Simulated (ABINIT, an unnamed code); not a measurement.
# NaH (Fm-3m): Bethe-Salpeter spectra with ABINIT, part 2 of 3

Aim: the absorption spectrum of NaH (Fm-3m) with electron-hole interaction, and what each part of the kernel does.

ABINIT 10.8.3.22 (patched build) and the unnamed code; PBE and many-body steps on it, plane waves. Known limits of the many-body steps: not at the basis limit; coarse k mesh; bindings not settled in the k mesh.

So far. Step 4 (Self-energy, 4×4×4 mesh, 29 bands, screening to 119.7 …): The gap on the mesh goes from 3.83 eV to 5.96 eV, a correction of +2.13 eV. Step 5 (Excitons): The lowest state lies at 5.553 eV, 1.281 eV under the direct gap.

## Step 6: Triplet (no exchange term)

Level of this step: Bethe-Salpeter equation on PBE with a scissors shift, plane waves, norm-conserving pseudopotentials (ABINIT).

run.abi reads:

```
acell 3*1.0 Angstrom
rprim 
  -0.000000000000 2.386421665200 2.386421665200
  2.386421665200 -0.000000000000 2.386421665200
  2.386421665200 2.386421665200 -0.000000000000
ntypat 2
znucl 11 1
natom 2
typat 1 2
xred 
  0.000000000000 0.000000000000 0.000000000000
  0.500000000000 0.500000000000 0.500000000000
pp_dirpath "pseudos"
pseudos "Na.upf, H.upf"
ecut 38
ngkpt 4 4 4
nshiftk 1
shiftk 0 0 0
kptopt 1
chksymbreak 0
istwfk *1
occopt 1
irdwfk 1
optdriver 99
bs_calctype 1
mbpt_sciss 2.126 eV
bs_loband 4
nband 7
bs_exchange_term 0
bs_coulomb_term 11
bs_coupling 0
bs_algorithm 1
bs_freq_mesh 0 11 0.1 eV
zcut 0.15 eV
ecuteps 4
ecutwfn 19
inclvkb 2
irdscr 1
indata_prefix "in"
outdata_prefix "out"
tmpdata_prefix "tmp"
```

Launch:

```sh
$ abinit run.abi > log
```

Numbers of over 12 decimals in the logs are rounded to 6 here.

The program printed:

```text
.Version 10.8.3.22 of ABINIT. v10.8.2 released Aug 2026.

 Symmetries : space group Fm -3 m (#225); Bravais cF (face-center cubic)
[... echo of the input left out ...]
== DATASET  1 ==================================================================
-   mpi_nproc: 1, omp_nthreads: -1 (-1 if OMP is not activated)

--- !DatasetInfo
iteration_state: {dtset: 1, }
dimensions: {natom: 2, nkpt: 8, mband: 7, nsppol: 1, nspinor: 1, nspden: 1, mpw: 740, }
cutoff_energies: {ecut:  19.0, pawecutdg:  -1.0, }
electrons: {nelect:   1.00000000E+01, charge:   0.00000000E+00, occopt:   1.00000000E+00, tsmear:   1.00000000E-02, }

 Exciton: Calculation of dielectric properties by solving the Bethe-Salpeter equation
 in frequency domain and reciprocal space on a transitions basis set.
 Based on a program developed by L. Reining, V. Olevano, F. Sottile,
 S. Albrecht, and G. Onida. Incorporated in ABINIT by M. Giantomassi.

.Using double precision arithmetic ; gwpc =  8

[... cell and pseudopotentials left out ...]
--------------------------------------------------------------------------------

 ==== K-mesh for the wavefunctions ====
 Number of points in the irreducible wedge :     8
[... list of points left out ...]
 Together with 48 symmetry operations and time-reversal symmetry
 yields    64 points in the full Brillouin Zone.

 ==== Q-mesh for the screening function ====
 Number of points in the irreducible wedge :     8
[... list of points left out ...]
 Together with 48 symmetry operations and time-reversal symmetry
 yields    64 points in the full Brillouin Zone.

 vcoul_init : cutoff-mode = AUXILIARY_FUNCTION
 q-points for optical limit:   1
     1)      0.000010    0.000020    0.000030
 setmesh: FFT mesh size selected  =    18x   18x   18
[...]
average of density, n =  0.054349
 r_s =    1.6377
 omega_plasma =   22.4881 [eV]

. Writing resonant excitonic Hamiltonian on file out_BSR; file size=   0.00 [Gb].
 Direct diagonalization of the resonant excitonic Hamiltonian, Matrix size= 256
. Using LAPACK sequential version.
 Excitonic eigenvalues in eV up to n=   32
   5.43433   5.48244   5.61778   5.68234   5.81438   5.85124   5.85632   6.33890
   6.47185   6.50235   6.58511   6.68560   6.68873   6.74391   6.74791   6.76328
   6.77054   6.77392   6.78922   6.79200   6.79269   6.79453   6.81219   6.82031
   6.82269   6.82577   6.82836   6.83281   6.83519   6.88241   6.88482   7.09293

 First excitonic eigenvalue=    5.43 [eV]
 Last  excitonic eigenvalue=   39.01 [eV]

 GW  direct gap       6.83  0.00 [eV]
 EXC direct gap       5.43  0.00 [eV]
 EXC binding energy   1.40  0.00 [eV]

 Excitonic eigenvalues up to the GW energy gap [eV]
  1 (  5.43  0.00)
  2 (  5.48  0.00)
  3 (  5.62  0.00)
[...]
27 (  6.83  0.00)
 28 (  6.83  0.00)

 Macroscopic dielectric function:
 omega [eV] <KS_RPA_nlf>  <GW_RPA_nlf>  <BSE>
   0.0000   2.9819   0.0000   2.4505   0.0000   2.8920   0.0000
   0.1000   2.9825   0.0018   2.4507   0.0007   2.8925   0.0016
   0.2000   2.9844   0.0037   2.4514   0.0014   2.8940   0.0031
[...]
0.8000   3.0221   0.0154   2.4655   0.0057   2.9256   0.0129
   0.9000   3.0330   0.0176   2.4695   0.0064   2.9348   0.0147

 Writing KS-RPA macroscopic dielectric function without local fields to file: out_RPA_NLF_MDF
 Writing GW-RPA macroscopic dielectric function without local fields to file: out_GW_NLF_MDF
 Writing EXC Macroscopic dielectric function to file: out_EXC_MDF

== END DATASET(S) ==============================================================
================================================================================

 -outvars: echo values of variables after computation  --------
           etotal      0.0000000000E+00
            nband           7
             nkpt           8
          spgroup         225
 [... the other variables as echoed above ...]

 Calculation completed.
```

The job ended (1 MPI rank of Arm Neoverse V1, shared host).

The lowest triplet lies at 5.434 eV; without spin-orbit coupling triplets are dark, so no spectrum is read.

## Step 7: Beyond Tamm-Dancoff

Edit run.abi of step 6 so:

```diff
@@ -28,5 +28,5 @@
 nband 7
-bs_exchange_term 0
+bs_exchange_term 1
 bs_coulomb_term 11
-bs_coupling 0
+bs_coupling 1
 bs_algorithm 1
```

Launch:

```sh
$ abinit run.abi > log
```

The program printed:

```text
.Version 10.8.3.22 of ABINIT. v10.8.2 released Aug 2026.

 Symmetries : space group Fm -3 m (#225); Bravais cF (face-center cubic)
[... echo of the input left out ...]
== DATASET  1 ==================================================================
-   mpi_nproc: 1, omp_nthreads: -1 (-1 if OMP is not activated)

--- !DatasetInfo
iteration_state: {dtset: 1, }
dimensions: {natom: 2, nkpt: 8, mband: 7, nsppol: 1, nspinor: 1, nspden: 1, mpw: 740, }
cutoff_energies: {ecut:  19.0, pawecutdg:  -1.0, }
electrons: {nelect:   1.00000000E+01, charge:   0.00000000E+00, occopt:   1.00000000E+00, tsmear:   1.00000000E-02, }

 Exciton: Calculation of dielectric properties by solving the Bethe-Salpeter equation
 in frequency domain and reciprocal space on a transitions basis set.
 Based on a program developed by L. Reining, V. Olevano, F. Sottile,
 S. Albrecht, and G. Onida. Incorporated in ABINIT by M. Giantomassi.

.Using double precision arithmetic ; gwpc =  8

[... cell and pseudopotentials left out ...]
--------------------------------------------------------------------------------

 ==== K-mesh for the wavefunctions ====
 Number of points in the irreducible wedge :     8
[... list of points left out ...]
 Together with 48 symmetry operations and time-reversal symmetry
 yields    64 points in the full Brillouin Zone.

 ==== Q-mesh for the screening function ====
 Number of points in the irreducible wedge :     8
[... list of points left out ...]
 Together with 48 symmetry operations and time-reversal symmetry
 yields    64 points in the full Brillouin Zone.

 vcoul_init : cutoff-mode = AUXILIARY_FUNCTION
 q-points for optical limit:   1
     1)      0.000010    0.000020    0.000030
 setmesh: FFT mesh size selected  =    18x   18x   18
[...]
q = (  0.000000  0.000000  0.828773) [r.l.u.]
 q = (  0.000000  0.717738  0.717738) [r.l.u.]
 q = (  0.717738  0.000000  0.717738) [r.l.u.]
 q = (  0.717738  0.717738  0.000000) [r.l.u.]
 Number of electrons calculated from density =    9.9693; Expected =   10.0000
 average of density, n =  0.054349
 r_s =    1.6377
 omega_plasma =   22.4881 [eV]

. Writing resonant excitonic Hamiltonian on file out_BSR; file size=   0.00 [Gb].
. Writing coupling excitonic Hamiltonian on file out_BSC; file size=   0.00 [Gb].
. Direct diagonalization of the full excitonic Hamiltonian, Matrix size= 512
. Using LAPACK sequential version to solve FHv = ev with H positive definite.
 First excitonic eigenvalue:    5.56 [eV].
 Last  excitonic eigenvalue:   39.01 [eV].

 GW  direct gap       6.83  0.00 [eV]
 EXC direct gap       5.56  0.00 [eV]
 EXC binding energy   1.28  0.00 [eV]

 Excitonic eigenvalues up to the GW energy gap [eV]
257 (  5.56  0.00)
258 (  5.58  0.00)
259 (  5.65  0.00)
[...]
281 (  6.83  0.00)
282 (  6.83  0.00)

 Macroscopic dielectric function:
 omega [eV] <KS_RPA_nlf>  <GW_RPA_nlf>  <BSE>
   0.0000   2.9819   0.0000   2.4505   0.0000   2.7224  -0.0000
   0.1000   2.9825   0.0018   2.4507   0.0007   2.7228   0.0013
   0.2000   2.9844   0.0037   2.4514   0.0014   2.7240   0.0025
[...]
0.8000   3.0221   0.0154   2.4655   0.0057   2.7496   0.0104
   0.9000   3.0330   0.0176   2.4695   0.0064   2.7570   0.0118

 Writing KS-RPA macroscopic dielectric function without local fields to file: out_RPA_NLF_MDF
 Writing GW-RPA macroscopic dielectric function without local fields to file: out_GW_NLF_MDF
 Writing EXC Macroscopic dielectric function to file: out_EXC_MDF

== END DATASET(S) ==============================================================
================================================================================

 -outvars: echo values of variables after computation  --------
           etotal      0.0000000000E+00
            nband           7
             nkpt           8
          spgroup         225
 [... the other variables as echoed above ...]

 Calculation completed.
```

Numbers from this step:

- direct gap of the transition levels: 6.834 eV
- transitions in the window: 256
- lowest state: 5.56 eV
- binding of the lowest state below the direct gap: 1.274 eV
- Coulomb term of one mesh cell: 1.182 eV

The binding is 1.1 times the screened Coulomb term of one mesh cell (1.18 eV), so it is not shown settled.

The lowest state lies at 5.560 eV, 1.274 eV under the direct gap.

The ε₂ has structure finer than the step of the table below, so its rows give means over 0.5 eV, whole bins alone (the curve runs from 0 to 10.9 eV). Peaks (eV: height): BSE 5.60: 9.78, 6.80: 11.8, 8.20: 2.64, 9.60: 2.51; no electron-hole interaction 6.90: 7.19, 7.90: 16.6, 9.30: 3.59, 10.70: 3.28; Kohn-Sham, no shift 4.70: 7.15, 5.80: 16.9, 7.20: 3.84, 8.60: 3.24.

Mean over the three Cartesian directions of q; broadening 0.15 eV; transition window only. Limits: finite bands, cutoff and mesh; coarse k mesh; exciton not shown settled in the k mesh. The ε₂ by photon energy; means over each step:

| photon energy (eV) | BSE | no electron-hole interaction | Kohn-Sham, no shift |
| --- | --- | --- | --- |
| 0.5 | 0.00633 | 0.00352 | 0.00946 |
| 1.0 | 0.0132 | 0.00722 | 0.0199 |
| 1.5 | 0.0212 | 0.0113 | 0.0327 |
| 2.0 | 0.0312 | 0.0161 | 0.0501 |
| 2.5 | 0.0449 | 0.0219 | 0.0763 |
| 3.0 | 0.0651 | 0.0294 | 0.121 |
| 3.5 | 0.0981 | 0.0394 | 0.217 |
| 4.0 | 0.160 | 0.0537 | 0.524 |
| 4.5 | 0.312 | 0.0758 | 3.38 |
| 5.0 | 0.982 | 0.114 | 4.49 |
| 5.5 | 6.43 | 0.190 | 5.88 |
| 6.0 | 4.14 | 0.403 | 10.4 |
| 6.5 | 5.95 | 2.00 | 2.31 |
| 7.0 | 8.15 | 5.46 | 2.02 |
| 7.5 | 2.27 | 3.61 | 1.50 |
| 8.0 | 1.53 | 11.5 | 0.542 |
| 8.5 | 1.03 | 3.76 | 2.11 |
| 9.0 | 0.503 | 1.50 | 1.01 |
| 9.5 | 1.81 | 2.17 | 0.271 |
| 10.0 | 0.664 | 0.536 | 0.624 |
| 10.5 | 0.209 | 1.62 | 0.178 |

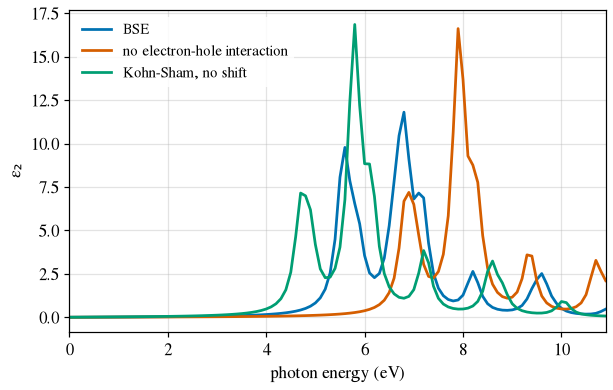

ε₂ against photon energy.

## Step 8: RPA with local fields (no direct term)

Edit run.abi of step 7 so:

```diff
@@ -27,8 +27,8 @@
 bs_loband 4
-nband 7
+nband 8
 bs_exchange_term 1
-bs_coulomb_term 11
-bs_coupling 1
-bs_algorithm 1
-bs_freq_mesh 0 11 0.1 eV
+bs_coulomb_term 0
+bs_coupling 0
+bs_algorithm 2
+bs_freq_mesh 0 13 0.1 eV
 zcut 0.15 eV
@@ -38,2 +38,4 @@
 irdscr 1
+bs_haydock_niter 300
+bs_haydock_tol -0.02 0
 indata_prefix "in"
```

Launch:

```sh
$ abinit run.abi > log
```

The program printed:

```text
.Version 10.8.3.22 of ABINIT. v10.8.2 released Aug 2026.

 Symmetries : space group Fm -3 m (#225); Bravais cF (face-center cubic)
[... echo of the input left out ...]
== DATASET  1 ==================================================================
-   mpi_nproc: 1, omp_nthreads: -1 (-1 if OMP is not activated)

--- !DatasetInfo
iteration_state: {dtset: 1, }
dimensions: {natom: 2, nkpt: 8, mband: 8, nsppol: 1, nspinor: 1, nspden: 1, mpw: 740, }
cutoff_energies: {ecut:  19.0, pawecutdg:  -1.0, }
[...]
0.1000   3.0928   0.0019   2.5428   0.0007   2.4442   0.0006
   0.2000   3.0947   0.0038   2.5435   0.0014   2.4448   0.0012
[...]
0.8000   3.1330   0.0157   2.5579   0.0058   2.4571   0.0050
   0.9000   3.1441   0.0179   2.5621   0.0066   2.4606   0.0056

== END DATASET(S) ==============================================================
================================================================================

 -outvars: echo values of variables after computation  --------
           etotal      0.0000000000E+00
            nband           8
             nkpt           8
          spgroup         225
 [... the other variables as echoed above ...]

 Calculation completed.
```

Hardware: 1 MPI rank.

Numbers from this step:

```yaml
direct_gap_of_the_transition_levels: 6.834 eV
transitions_in_the_window: 384
```

The ε₂ has structure finer than the step of the table below, so its rows give means over 1 eV, whole bins alone (the curve runs from 0 to 13 eV). Peaks (eV: height): BSE 6.9: 5.33, 8.0: 11.0, 8.3: 11.3, 9.4: 4.52, 11.0: 5.16; no electron-hole interaction 6.9: 7.19, 7.9: 16.6, 9.3: 3.61, 10.7: 4.59; Kohn-Sham, no shift 4.7: 7.15, 5.8: 16.9, 7.2: 3.85, 8.6: 4.59.

Mean over the three Cartesian directions of q; broadening 0.15 eV; transition window only. Limits: finite bands, cutoff and mesh; coarse k mesh. Table of ε₂ by photon energy; means over each step:

| photon energy (eV) | BSE | no electron-hole interaction | Kohn-Sham, no shift |
| --- | --- | --- | --- |
| 1 | 0.00631 | 0.00745 | 0.0205 |
| 2 | 0.0140 | 0.0166 | 0.0518 |
| 3 | 0.0252 | 0.0302 | 0.128 |
| 4 | 0.0452 | 0.0555 | 0.714 |
| 5 | 0.0934 | 0.119 | 4.27 |
| 6 | 0.356 | 0.495 | 8.23 |
| 7 | 3.00 | 4.10 | 1.92 |
| 8 | 7.03 | 8.37 | 1.00 |
| 9 | 2.50 | 2.01 | 1.67 |
| 10 | 0.982 | 0.876 | 0.471 |
| 11 | 2.61 | 1.96 | 0.224 |
| 12 | 0.785 | 0.484 | 0.413 |

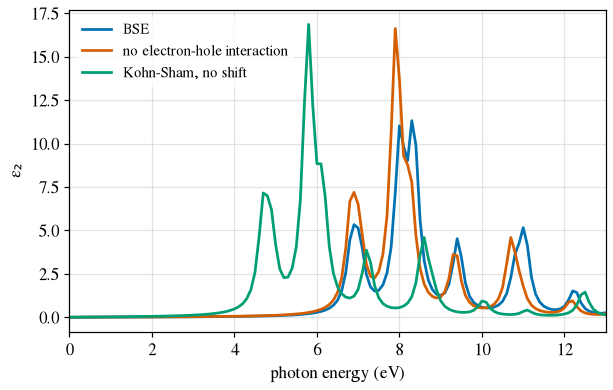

ε₂ against photon energy.

## Step 9: Dielectric constant by perturbation theory

This step: unnamed code; DFT, PBE, linear response to an electric field, plane waves, PAW.

ε∞ sets how strongly the crystal screens. Perturbation theory gives it with local fields and without a sum over empty bands.

input.yaml reads:

```yaml
crystal:
  lattice:
    - [0.0, 2.3864216652, 2.3864216652]
    - [2.3864216652, 0.0, 2.3864216652]
    - [2.3864216652, 2.3864216652, 0.0]
  atoms:
    - { symbol: Na, position: [0.0, 0.0, 0.0] }
    - { symbol: H, position: [0.5, 0.5, 0.5] }
kpoints:
  mp_grid: { grid: [8, 8, 8] }
hamiltonian:
  xc: pbe
scf:
  occupations: { method: fixed }
dielectric: {}
```

Launch:

```sh
$ dft run input.yaml --threads 1 --pin off --max-ram 1382MiB --backend cpu --events-out ev --progress --plain --runs-dir out
```

The program printed:

```text
Engine: dft, aarch64-unknown-linux-gnu
Pseudopotentials: kind: paw
Pseudopotential: Na, paw, valence charge 9, recommended cutoff 420 eV (normal), Na.paw
Pseudopotential: H, paw, valence charge 1, recommended cutoff 420 eV (normal), H.paw
Functional definition: PBE
  parameter kappa = 0.804
  parameter beta = 0.066725
  exchange = pbe_x(kappa = kappa, mu = beta*pi^2/3)
  correlation = pbe_c(beta = beta)
[...]
Born effective charges Z* (e; rows j = field, columns β = displacement):
    site 0:
         0.96180   -0.00000   -0.00000
         0.00000    0.96180    0.00000
         0.00000    0.00000    0.96180
    site 1:
        -0.96180    0.00000    0.00000
        -0.00000   -0.96180   -0.00000
         0.00000   -0.00000   -0.96180
  Z* charge neutrality: 3.191e-6 e pre-enforcement
  k-mesh period / interband length: 27.0 Å / 1.33 Å = 20.27 at k = (0.0000, 0.0000, -0.5000), direct gap 4.702 eV — 14 or more, which is no proof of convergence
[key lines of the parts left out:]
SCF converged after 8 iterations
Free energy (F): -1502.677730 eV
Fermi energy:    1.020628 eV
```

It took 3.6 s on 1 thread; peak memory 0.28 GiB.

The field response gives a mean ε∞ of 3.12, which the model screening below takes as its input.

## Step 10: Model screening

This step: ABINIT 10.8.3.22 (patched build); Bethe-Salpeter equation on PBE with a scissors shift, plane waves, norm-conserving pseudopotentials.

Edit run.abi of step 8 so:

```diff
@@ -29,3 +29,3 @@
 bs_exchange_term 1
-bs_coulomb_term 0
+bs_coulomb_term 21
 bs_coupling 0
@@ -37,3 +37,4 @@
 inclvkb 2
-irdscr 1
+mdf_epsinf 3.12
+irdden 1
 bs_haydock_niter 300
```

Launch:

```sh
$ abinit run.abi > log
```

The program printed:

```text
.Version 10.8.3.22 of ABINIT. v10.8.2 released Aug 2026.

 Symmetries : space group Fm -3 m (#225); Bravais cF (face-center cubic)
[... echo of the input left out ...]
== DATASET  1 ==================================================================
-   mpi_nproc: 1, omp_nthreads: -1 (-1 if OMP is not activated)

--- !DatasetInfo
iteration_state: {dtset: 1, }
dimensions: {natom: 2, nkpt: 8, mband: 8, nsppol: 1, nspinor: 1, nspden: 1, mpw: 740, }
cutoff_energies: {ecut:  19.0, pawecutdg:  -1.0, }
[...]
0.1000   3.0928   0.0019   2.5428   0.0007   2.8217   0.0012
   0.2000   3.0947   0.0038   2.5435   0.0014   2.8230   0.0024
[...]
0.8000   3.1330   0.0157   2.5579   0.0058   2.8475   0.0100
   0.9000   3.1441   0.0179   2.5621   0.0066   2.8545   0.0113

== END DATASET(S) ==============================================================
================================================================================

 -outvars: echo values of variables after computation  --------
           etotal      0.0000000000E+00
            nband           8
             nkpt           8
          spgroup         225
 [... the other variables as echoed above ...]

 Calculation completed.
```

Numbers from this step:

* direct gap of the transition levels: 6.834 eV
* transitions in the window: 384
* Coulomb term of one mesh cell: 1.089 eV

The ε₂ has structure finer than the step of the table below, so its rows give means over 0.5 eV, whole bins alone (the curve runs from 0 to 13 eV). Peaks (eV: height): BSE 5.70: 9.29, 6.90: 12.8, 8.30: 3.00, 9.70: 3.89; no electron-hole interaction 6.90: 7.19, 7.90: 16.6, 9.30: 3.61, 10.70: 4.59; Kohn-Sham, no shift 4.70: 7.15, 5.80: 16.9, 7.20: 3.85, 8.60: 4.59.

Mean over the three Cartesian directions of q; broadening 0.15 eV; transition window only. Limits: finite bands, cutoff and mesh; coarse k mesh; exciton not shown settled in the k mesh. The ε₂ by photon energy; means over each step:

```csv
photon energy (eV),BSE,no electron-hole interaction,"Kohn-Sham, no shift"
0.5,0.00608,0.00360,0.00959
1.0,0.0126,0.00741,0.0202
1.5,0.0202,0.0116,0.0332
2.0,0.0296,0.0165,0.0508
2.5,0.0420,0.0224,0.0772
3.0,0.0599,0.0299,0.123
3.5,0.0882,0.0401,0.218
4.0,0.139,0.0546,0.526
4.5,0.249,0.0768,3.38
5.0,0.622,0.115,4.50
5.5,4.28,0.191,5.89
6.0,5.66,0.405,10.4
6.5,4.57,2.00,2.32
7.0,9.53,5.46,2.03
7.5,3.32,3.62,1.53
8.0,1.43,11.5,0.641
8.5,1.55,3.77,2.88
9.0,0.562,1.51,1.26
9.5,2.33,2.19,0.319
10.0,1.67,0.602,0.653
10.5,0.320,2.19,0.222
11.0,0.446,2.03,0.281
11.5,0.169,0.367,0.142
12.0,0.253,0.584,0.238
12.5,0.178,0.332,0.927
```

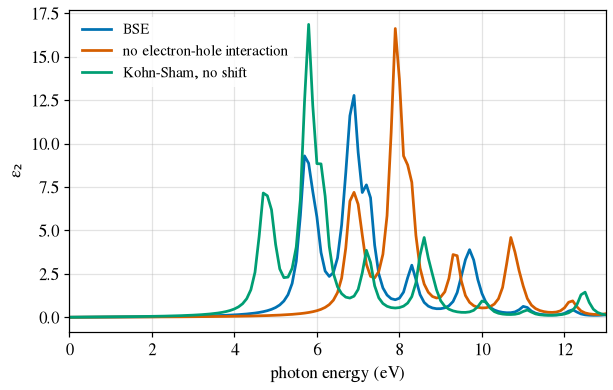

ε₂ against photon energy.

## Step 11: Empty states on the mesh, 6×6×6 mesh, 19 bands

This step: DFT, PBE, plane waves, norm-conserving pseudopotentials.

run.abi reads:

```
acell 3*1.0 Angstrom
rprim 
  -0.000000000000 2.386421665200 2.386421665200
  2.386421665200 -0.000000000000 2.386421665200
  2.386421665200 2.386421665200 -0.000000000000
ntypat 2
znucl 11 1
natom 2
typat 1 2
xred 
  0.000000000000 0.000000000000 0.000000000000
  0.500000000000 0.500000000000 0.500000000000
pp_dirpath "pseudos"
pseudos "Na.upf, H.upf"
ecut 38
ngkpt 6 6 6
nshiftk 1
shiftk 0.11 0.21 0.31
kptopt 3
chksymbreak 0
iscf -2
irdden 1
istwfk *1
nband 19
nbdbuf 4
tolwfr 1e-09
nstep 60
prtvol 0
indata_prefix "in"
outdata_prefix "out"
tmpdata_prefix "tmp"
```

Launch:

```sh
$ abinit run.abi > log
```

The program printed:

```text
.Version 10.8.3.22 of ABINIT. v10.8.2 released Aug 2026.

 Symmetries : space group Fm -3 m (#225); Bravais cF (face-center cubic)
[... echo of the input left out ...]
== DATASET  1 ==================================================================
-   mpi_nproc: 1, omp_nthreads: -1 (-1 if OMP is not activated)

--- !DatasetInfo
iteration_state: {dtset: 1, }
dimensions: {natom: 2, nkpt: 216, mband: 19, nsppol: 1, nspinor: 1, nspden: 1, mpw: 2077, }
cutoff_energies: {ecut:  38.0, pawecutdg:  -1.0, }
[...]
-1.86277   -0.82983   -0.82979   -0.82978   -0.15385    0.37235    0.54040    0.55019
   0.56463    0.60035    0.61481    0.62282    0.65425    0.75178    0.76304    0.88435
   0.88540    0.89920    1.21375
 prteigrs : prtvol=0 or 1, do not print more k-points.

== END DATASET(S) ==============================================================
================================================================================

 -outvars: echo values of variables after computation  --------
            nband          19
             nkpt         216
          spgroup         225
 [... the other variables as echoed above ...]

 Calculation completed.
```

This step gave:

```yaml
gap: 3.897 eV
k_of_the_valence_top: -0.4817, -0.2983, 0.2183
k_of_the_conduction_bottom: -0.4817, 0.035, 0.0517
least_direct_gap: 4.742 eV
k_points_computed: 216
lowest_point_of_the_top_converged_band_above_the_valence_top: 21.29 eV
```

On this mesh the gap is 3.897 eV.

[end of part 2 of 3]

[Paths, hosts, dates, memory and timing lines, banners, echoed tables and standing remarks are left out of the program output.]

[Logs are printed without paths, hosts, clocks, repeated set-up lines and the standing remarks that a program may print on its own settings, such as how far it seeks lower states.]

[Runs of the session that timed out or met a known fault of the program may be left out.]

[Hosts, paths, dates, database ids (printed as entryN), source tags and the programs' standing remarks are cut or masked in the printed files.]

[G0W0 gaps are taken among the corrected bands and points alone; a level outside them can change the order at an edge.]

[Where the unnamed code stands beside ABINIT at settings called matched, ABINIT's density can come from a denser mesh and the files from another edition; pairs whose starting gaps differed by over 0.03 eV were left out, so agreement reads better than it is.]
